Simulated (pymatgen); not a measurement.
# X-ray and neutron powder patterns of Ni₃S₄

Ni₃S₄, cubic, space group Fd3̄m (No. 227), with a = 9.650 Å. The two patterns below are simulations from the same structure, for X-rays of 0.7293 Å and neutrons of 2.52 Å (without magnetic scattering). The axis Q = 4π sin θ/λ doesn’t depend on the wavelength, so lines of the same planes stand at the same place.

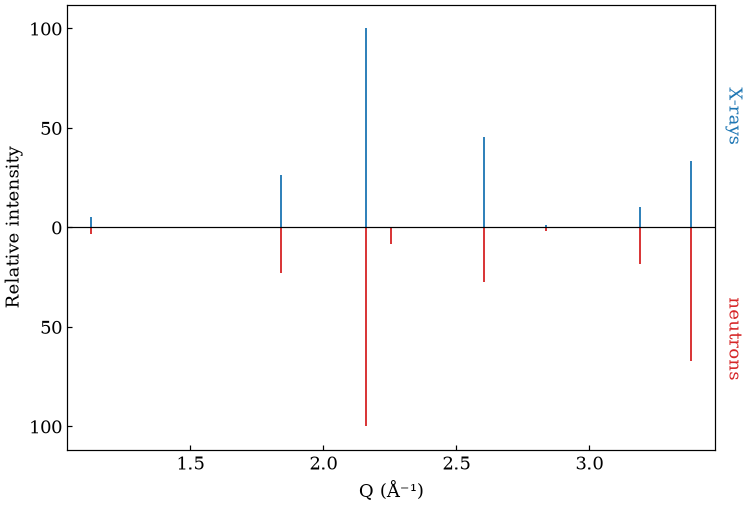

(311), at d = 2.910 Å, is the strongest line with both in the range shown. (511) goes from 33 % with X-rays to 67 % with neutrons. X-rays scatter from electrons, so Ni with 28 of them outweighs S with 16, and the atoms' scattering falls off towards high Q. Neutrons scatter from nuclei, without such a fall-off, and with scattering lengths that have nothing to do with the number of electrons: 10.3 fm for Ni and 2.8 fm for S. The X-ray pattern was computed with B factors of 1.4 to 1.7 Å², the neutron pattern with the atoms at rest. Both patterns are scaled to their strongest line in the range shown; lines under about 0.5 % are missing.

What the underlying runs cost (pymatgen, Ni3S4), all on 1 thread of Arm Neoverse V2, shared host:

| run | wall time |
| --- | --- |
| X-ray powder pattern | 1.6 s |
| neutron powder pattern | 1.7 s |
